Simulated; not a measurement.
**Run report: C3H11AlO2, molecular dynamics (part 1 of 3)**

System: C3H11AlO2, SMILES C[O][Al-]([CH3])([CH3])[OH2+].
Method: RKS PBE/def2-SVP.

The geometry comes from this level: PBE0-D4/def2-TZVP. Figures and captions count atoms from 1; the log counts them from 0 in places.

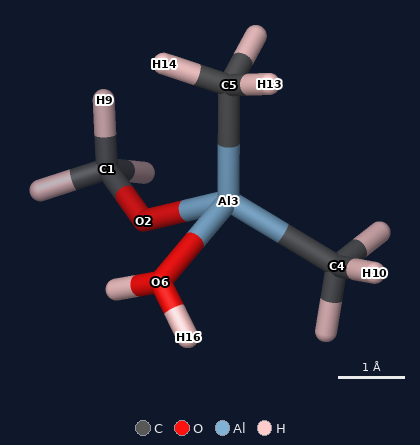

Figure 1. The structure as given in the input (stick view, seen at a tilt; atoms are numbered from 1 in the order of the input). Sticks mark near contacts. Bond lengths as drawn: Al–C 1.96 Å, Al–O 1.75 to 2.01 Å, C–H 1.09 to 1.10 Å, C–O 1.39 Å and H–O 0.96 to 0.98 Å.

Input file:
```yaml
crystal:
  periodic: [false, false, false]
  atoms:
    - {symbol: C, position_ang: [-1.321988, -1.976785, 0.623621]}
    - {symbol: O, position_ang: [-0.336127, -1.020211, 0.856303]}
    - {symbol: Al, position_ang: [0.232337, 0.316586, -0.123171]}
    - {symbol: C, position_ang: [2.048090, 0.171019, -0.858577]}
    - {symbol: C, position_ang: [-1.148554, 1.359524, -1.038428]}
    - {symbol: O, position_ang: [0.582974, 1.159916, 1.665539]}
    - {symbol: H, position_ang: [-1.693578, -2.377889, 1.573549]}
    - {symbol: H, position_ang: [-0.934375, -2.822864, 0.040773]}
    - {symbol: H, position_ang: [-2.183920, -1.564613, 0.080584]}
    - {symbol: H, position_ang: [2.496709, 1.149445, -1.064746]}
    - {symbol: H, position_ang: [2.039722, -0.366208, -1.813335]}
    - {symbol: H, position_ang: [2.732966, -0.376903, -0.202279]}
    - {symbol: H, position_ang: [-0.777353, 2.339430, -1.355864]}
    - {symbol: H, position_ang: [-2.026256, 1.530751, -0.407352]}
    - {symbol: H, position_ang: [-1.500218, 0.852183, -1.943650]}
    - {symbol: H, position_ang: [1.514865, 1.266415, 1.883218]}
    - {symbol: H, position_ang: [0.255706, 0.359603, 2.124015]}
basis:
  gaussian: {orbitals: def2-SVP}
hamiltonian: {xc: {name: PBE}}
md: {timestep: 0.5 fs, n_steps: 30, ensemble: nvt_langevin, temperature: 1000, initial_velocities: maxwell_boltzmann, friction: 0.01, seed: 976}
```

Command:
```bash
dft run in.yaml --threads 4 --pin off --events-out ev --progress --plain --max-ram 11315MiB
```

Output:
```
Functional definition: PBE
  name "PBE"
  cite "Perdew, Burke & Ernzerhof, Phys. Rev. Lett. 77, 3865 (1996) doi:10.1103/PhysRevLett.77.3865"
  parent pbe
  parameter kappa = 0.804
  parameter beta = 0.06672455060314922
  exchange = pbe_x(kappa = kappa, mu = beta*pi^2/3)
  correlation = pbe_c(beta = beta)
1591 factors; their error is unknown
mean field evaluation 1: about -13939.6629 eV, gradient 1.0e2 eV
mean field evaluation 2: about -13897.6761 eV, gradient 1.6e2 eV
mean field evaluation 4: about -13962.9022 eV, gradient 1.1e1 eV
mean field evaluation 8: about -13963.1551 eV, gradient 2.5e-1 eV
mean field evaluation 16: about -13963.0951 eV, gradient 4.9e-4 eV
mean field -13963.09512067 eV, -513.1342811590 hartree, gradient 2.3e-5 eV, S^2 0.000000; 0 other end points of the search recorded, 0 dependent functions left out
the calculation of the forces begins
reference -13963.09516173 eV, -513.1342826676 hartree; 29, 29 occupied and 114, 114 virtual orbitals, 1591 factors
md step     0: t =     0.00 fs  T =   941.2 K  F+E_penalty+E_count = -13963.09512067 eV  E_kin = 2.068160 eV  (29 SCF iters)
these checks for a lower state are left out or cut short: starts, cluster_reference, orbital_swaps, neighbouring_geometries, increment
1591 factors; their error is unknown
mean field -13963.04439349 eV, -513.1324169695 hartree, gradient 2.6e-5 eV, S^2 0.000000; 0 other end points of the search recorded, 0 dependent functions left out
the calculation of the forces begins
reference -13963.04443447 eV, -513.1324184753 hartree; 29, 29 occupied and 114, 114 virtual orbitals, 1591 factors
md step     1: t =     0.50 fs  T =   943.7 K  F+E_penalty+E_count = -13963.04439349 eV  E_kin = 2.073629 eV  (30 SCF iters)
[... from here on the SCF iterations and repeated set-up lines of each step are left out, up to the last step ...]
md step     2: t =     1.00 fs  T =   936.6 K  F+E_penalty+E_count = -13962.93775068 eV  E_kin = 2.058138 eV  (30 SCF iters)
md step     3: t =     1.50 fs  T =   861.3 K  F+E_penalty+E_count = -13962.81976417 eV  E_kin = 1.892682 eV  (30 SCF iters)
md step     4: t =     2.00 fs  T =   803.5 K  F+E_penalty+E_count = -13962.71386516 eV  E_kin = 1.765714 eV  (30 SCF iters)
md step     5: t =     2.50 fs  T =   776.6 K  F+E_penalty+E_count = -13962.63009480 eV  E_kin = 1.706509 eV  (29 SCF iters)
md step     6: t =     3.00 fs  T =   735.2 K  F+E_penalty+E_count = -13962.56834401 eV  E_kin = 1.615440 eV  (30 SCF iters)
md step     7: t =     3.50 fs  T =   735.5 K  F+E_penalty+E_count = -13962.51256452 eV  E_kin = 1.616144 eV  (30 SCF iters)
md step     8: t =     4.00 fs  T =   707.0 K  F+E_penalty+E_count = -13962.44919318 eV  E_kin = 1.553470 eV  (30 SCF iters)
md step     9: t =     4.50 fs  T =   680.5 K  F+E_penalty+E_count = -13962.37842180 eV  E_kin = 1.495408 eV  (30 SCF iters)
md step    10: t =     5.00 fs  T =   661.9 K  F+E_penalty+E_count = -13962.31029843 eV  E_kin = 1.454528 eV  (30 SCF iters)
md step    11: t =     5.50 fs  T =   679.1 K  F+E_penalty+E_count = -13962.24740811 eV  E_kin = 1.492271 eV  (30 SCF iters)
md step    12: t =     6.00 fs  T =   653.1 K  F+E_penalty+E_count = -13962.19154323 eV  E_kin = 1.435170 eV  (30 SCF iters)
md step    13: t =     6.50 fs  T =   621.9 K  F+E_penalty+E_count = -13962.14188062 eV  E_kin = 1.366585 eV  (30 SCF iters)
md step    14: t =     7.00 fs  T =   601.5 K  F+E_penalty+E_count = -13962.09694430 eV  E_kin = 1.321791 eV  (30 SCF iters)
md step    15: t =     7.50 fs  T =   621.2 K  F+E_penalty+E_count = -13962.05362277 eV  E_kin = 1.364942 eV  (30 SCF iters)
md step    16: t =     8.00 fs  T =   614.1 K  F+E_penalty+E_count = -13962.01909506 eV  E_kin = 1.349343 eV  (30 SCF iters)
md step    17: t =     8.50 fs  T =   610.6 K  F+E_penalty+E_count = -13962.02489828 eV  E_kin = 1.341762 eV  (30 SCF iters)
md step    18: t =     9.00 fs  T =   637.7 K  F+E_penalty+E_count = -13962.08494630 eV  E_kin = 1.401355 eV  (30 SCF iters)
md step    19: t =     9.50 fs  T =   661.5 K  F+E_penalty+E_count = -13962.19294553 eV  E_kin = 1.453686 eV  (30 SCF iters)
md step    20: t =    10.00 fs  T =   705.5 K  F+E_penalty+E_count = -13962.31980906 eV  E_kin = 1.550184 eV  (30 SCF iters)
md step    21: t =    10.50 fs  T =   771.1 K  F+E_penalty+E_count = -13962.43496425 eV  E_kin = 1.694352 eV  (30 SCF iters)
md step    22: t =    11.00 fs  T =   803.3 K  F+E_penalty+E_count = -13962.51392040 eV  E_kin = 1.765079 eV  (30 SCF iters)
md step    23: t =    11.50 fs  T =   819.1 K  F+E_penalty+E_count = -13962.53962527 eV  E_kin = 1.799943 eV  (30 SCF iters)
md step    24: t =    12.00 fs  T =   841.2 K  F+E_penalty+E_count = -13962.51747977 eV  E_kin = 1.848373 eV  (31 SCF iters)
md step    25: t =    12.50 fs  T =   817.1 K  F+E_penalty+E_count = -13962.46173170 eV  E_kin = 1.795424 eV  (31 SCF iters)
md step    26: t =    13.00 fs  T =   734.8 K  F+E_penalty+E_count = -13962.40092065 eV  E_kin = 1.614640 eV  (31 SCF iters)
md step    27: t =    13.50 fs  T =   718.7 K  F+E_penalty+E_count = -13962.36298411 eV  E_kin = 1.579326 eV  (31 SCF iters)
md step    28: t =    14.00 fs  T =   752.4 K  F+E_penalty+E_count = -13962.35002054 eV  E_kin = 1.653269 eV  (31 SCF iters)
md step    29: t =    14.50 fs  T =   756.3 K  F+E_penalty+E_count = -13962.35004309 eV  E_kin = 1.661821 eV  (31 SCF iters)
these checks for a lower state are left out or cut short: starts, cluster_reference, orbital_swaps, neighbouring_geometries, increment
1591 factors; their error is unknown
mean field -13962.35016063 eV, -513.1069043824 hartree, gradient 1.1e-5 eV, S^2 0.000000; 0 other end points of the search recorded, 0 dependent functions left out
the calculation of the forces begins
reference -13962.35020101 eV, -513.1069058663 hartree; 29, 29 occupied and 114, 114 virtual orbitals, 1591 factors
1591 factors; their error is unknown
mean field evaluation 256: about -13962.3926 eV, gradient 2.8e0 eV
mean field -13962.35016063 eV, -513.1069043824 hartree, gradient 1.1e-5 eV, S^2 0.000000; 1 other end points of the search recorded, 0 dependent functions left out
the calculation of the forces begins
reference -13962.35020101 eV, -513.1069058663 hartree; 29, 29 occupied and 114, 114 virtual orbitals, 1591 factors
md step    30: t =    15.00 fs  T =   775.1 K  F+E_penalty+E_count = -13962.35016063 eV  E_kin = 1.703275 eV  (30 SCF iters)
```

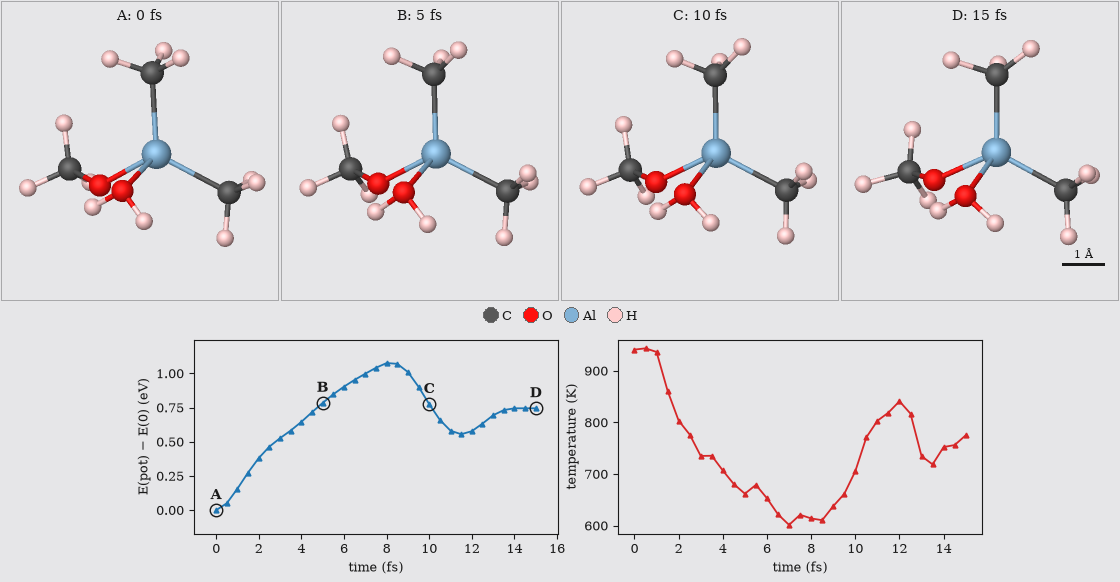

Figure 2. Frames of the molecular dynamics (ball-and-stick, seen at a tilt) above the curves, on which the letters mark them. The trajectory kept here has 31 frames over 15 fs. The temperature starts at 941 K, ranges from 602 to 944 K and averages 727 K over the second half. The potential energy ends 0.745 eV above its first value. After an unweighted best fit of the last frame on the first, the root-mean-square displacement is 0.26 Å.

```
Total energy: -13962.35020101 eV, -513.1069058663 hartree
Atom 0 at    -1.268832    -2.094884     0.520942 Å, force     0.943993    -2.570142    -0.141728 eV/Å
Atom 1 at    -0.469871    -1.003220     0.839061 Å, force    -0.203173    -0.140760    -0.141533 eV/Å
Atom 2 at     0.208592     0.326942    -0.140541 Å, force     0.318136     0.216382     1.427004 eV/Å
Atom 3 at     1.965676     0.307870    -0.838272 Å, force     1.385076    -0.279487    -0.668044 eV/Å
Atom 4 at    -1.043721     1.470462    -0.939226 Å, force    -2.303981     0.062521     0.659877 eV/Å
Atom 5 at     0.790445     0.959410     1.726321 Å, force     0.094694    -0.238128    -0.047295 eV/Å
Atom 6 at    -1.802210    -2.561703     1.403208 Å, force     0.203518     0.609786    -0.203535 eV/Å
Atom 7 at    -0.660203    -3.035431     0.098617 Å, force    -0.571082     1.473904     0.625401 eV/Å
Atom 8 at    -2.023199    -1.952647    -0.273168 Å, force    -0.318258     0.536026    -0.139591 eV/Å
Atom 9 at     2.203470     1.380074    -0.936886 Å, force    -0.145596     0.519968    -0.373766 eV/Å
Atom 10 at     1.933342    -0.099358    -1.896954 Å, force     0.637773     0.072052     0.742254 eV/Å
Atom 11 at     2.845544    -0.012979    -0.203583 Å, force    -0.516675    -0.588767    -0.679916 eV/Å
Atom 12 at    -0.856503     2.323432    -1.608296 Å, force     0.055862     0.429605     0.366356 eV/Å
Atom 13 at    -1.974403     1.554738    -0.232218 Å, force     1.305329     0.469416    -1.023621 eV/Å
Atom 14 at    -1.420557     0.714903    -1.637197 Å, force    -0.500355    -0.571133    -0.774713 eV/Å
Atom 15 at     1.785491     1.055419     1.704313 Å, force    -1.112275    -0.643098     0.279159 eV/Å
Atom 16 at     0.454586     0.026809     1.987757 Å, force     0.727014     0.641855     0.093691 eV/Å
Dipole moment:     0.239031    -0.079448     0.187216 e Å
```

Trajectory as extended XYZ (Å, eV, eV/Å), 28 of the 31 frames kept, from step=0 to step=30:
```
17
Properties=species:S:1:pos:R:3:forces:R:3 step=0 time_fs=0.0 energy=-13963.09512 temperature=941.2
C    -1.3220   -1.9768    0.6236    0.2978   0.2779   0.1260
O    -0.3361   -1.0202    0.8563    0.0727  -0.2135   0.4273
Al    0.2323    0.3166   -0.1232    0.1683   0.3819  -0.4231
C     2.0481    0.1710   -0.8586   -0.3269   0.0394   0.2005
C    -1.1486    1.3595   -1.0384    0.2478  -0.1867   0.1808
O     0.5830    1.1599    1.6655   -0.4373   0.6978  -0.3100
H    -1.6936   -2.3779    1.5735   -0.2504  -0.2750   0.4813
H    -0.9344   -2.8229    0.0408    0.1385  -0.5071  -0.3110
H    -2.1839   -1.5646    0.0806   -0.5094   0.1549  -0.2949
H     2.4967    1.1494   -1.0647    0.2267   0.4737  -0.1135
H     2.0397   -0.3662   -1.8133   -0.0077  -0.2626  -0.4681
H     2.7330   -0.3769   -0.2023    0.3477  -0.2729   0.3114
H    -0.7774    2.3394   -1.3559    0.1805   0.4810  -0.1614
H    -2.0263    1.5308   -0.4074   -0.4383   0.0854   0.3064
H    -1.5002    0.8522   -1.9437   -0.1739  -0.2418  -0.4450
H     1.5149    1.2664    1.8832    0.6695   0.0187   0.1955
H     0.2557    0.3596    2.1240   -0.2055  -0.6512   0.2978
17
Properties=species:S:1:pos:R:3:forces:R:3 step=1 time_fs=0.5 energy=-13963.04439 temperature=943.7
C    -1.3225   -1.9799    0.6156    0.7733  -0.2132   0.1043
O    -0.3402   -1.0167    0.8558   -0.0282  -0.3075   0.3254
Al    0.2313    0.3159   -0.1227    0.1699   0.4466  -0.3872
C     2.0445    0.1779   -0.8570   -0.2522   0.0687   0.5241
C    -1.1421    1.3608   -1.0400   -0.2925   0.0652   1.4090
O     0.5877    1.1547    1.6677   -0.5596   0.8735  -0.4482
H    -1.6878   -2.3652    1.5736   -0.2825  -0.3542   0.4805
H    -0.9085   -2.8522    0.0455   -0.2017   0.0869  -0.0037
H    -2.1904   -1.5748    0.0848   -0.5315   0.1627  -0.4580
H     2.4676    1.1705   -1.0588    0.2731   0.3580  -0.1135
H     2.0383   -0.3658   -1.7976   -0.0183  -0.3423  -0.7938
H     2.7322   -0.3802   -0.2054    0.2942  -0.1026   0.2759
H    -0.8005    2.3409   -1.3508    0.3892   0.7963  -0.3490
H    -2.0400    1.5496   -0.4006    0.1499  -0.1501  -0.0978
H    -1.4818    0.8429   -1.9163   -0.4692  -0.5869  -1.1357
H     1.5161    1.2551    1.8811    0.9471   0.0892   0.2221
H     0.2745    0.3513    2.1168   -0.3611  -0.8904   0.4458
17
Properties=species:S:1:pos:R:3:forces:R:3 step=2 time_fs=1.0 energy=-13962.93775 temperature=936.6
C    -1.3228   -1.9832    0.6080    1.2065  -0.6655   0.1822
O    -0.3443   -1.0131    0.8554   -0.1352  -0.4115   0.2260
Al    0.2304    0.3151   -0.1224    0.1744   0.5115  -0.3432
C     2.0409    0.1849   -0.8554   -0.1564   0.0142   0.7879
C    -1.1358    1.3619   -1.0409   -0.6870   0.3810   2.3940
O     0.5932    1.1489    1.6699   -0.5418   1.0350  -0.5229
H    -1.6823   -2.3547    1.5749   -0.2953  -0.4056   0.4273
H    -0.8824   -2.8816    0.0513   -0.5178   0.6185   0.2364
H    -2.1966   -1.5866    0.0876   -0.5512   0.1721  -0.6025
H     2.4380    1.1916   -1.0505    0.3287   0.2361  -0.1223
H     2.0357   -0.3670   -1.7847   -0.0244  -0.3624  -1.0257
H     2.7313   -0.3866   -0.2083    0.2079   0.0993   0.2113
H    -0.8222    2.3452   -1.3462    0.5362   0.9917  -0.5069
H    -2.0525    1.5679   -0.3957    0.6057  -0.3654  -0.3943
H    -1.4663    0.8307   -1.8915   -0.7172  -0.8945  -1.7218
H     1.5212    1.2433    1.8802    1.0592   0.1382   0.2099
H     0.2930    0.3420    2.1107   -0.4923  -1.0928   0.5645
17
Properties=species:S:1:pos:R:3:forces:R:3 step=3 time_fs=1.5 energy=-13962.81976 temperature=861.3
C    -1.3227   -1.9866    0.6006    1.5299  -1.0063   0.3394
O    -0.3484   -1.0093    0.8550   -0.2420  -0.5227   0.1325
Al    0.2298    0.3142   -0.1220    0.1867   0.5767  -0.2975
C     2.0374    0.1919   -0.8535   -0.0808  -0.1686   0.9095
C    -1.1294    1.3631   -1.0408   -0.9791   0.7181   2.9643
O     0.5992    1.1428    1.6722   -0.3465   1.1156  -0.4860
H    -1.6774   -2.3438    1.5782   -0.2893  -0.4440   0.3128
H    -0.8567   -2.9082    0.0569   -0.7978   1.0524   0.4108
H    -2.2035   -1.5976    0.0886   -0.5205   0.1568  -0.6995
H     2.4072    1.2114   -1.0401    0.4074   0.1512  -0.1434
H     2.0328   -0.3700   -1.7758   -0.0308  -0.2933  -1.1113
H     2.7296   -0.3954   -0.2119    0.1244   0.3045   0.1518
H    -0.8416    2.3535   -1.3434    0.6068   0.9973  -0.6081
H    -2.0614    1.5844   -0.3917    0.9262  -0.5469  -0.5904
H    -1.4546    0.8151   -1.8717   -0.8620  -1.0626  -2.0487
H     1.5306    1.2328    1.8810    0.9337   0.1553   0.1493
H     0.3106    0.3303    2.1057   -0.5664  -1.1836   0.6145
```

Run time: the run behind this (17 atoms in its input) needed 50 s of wall time on 4 threads of Arm Neoverse V2. The host was shared, so the time is rough. The program was a development build.
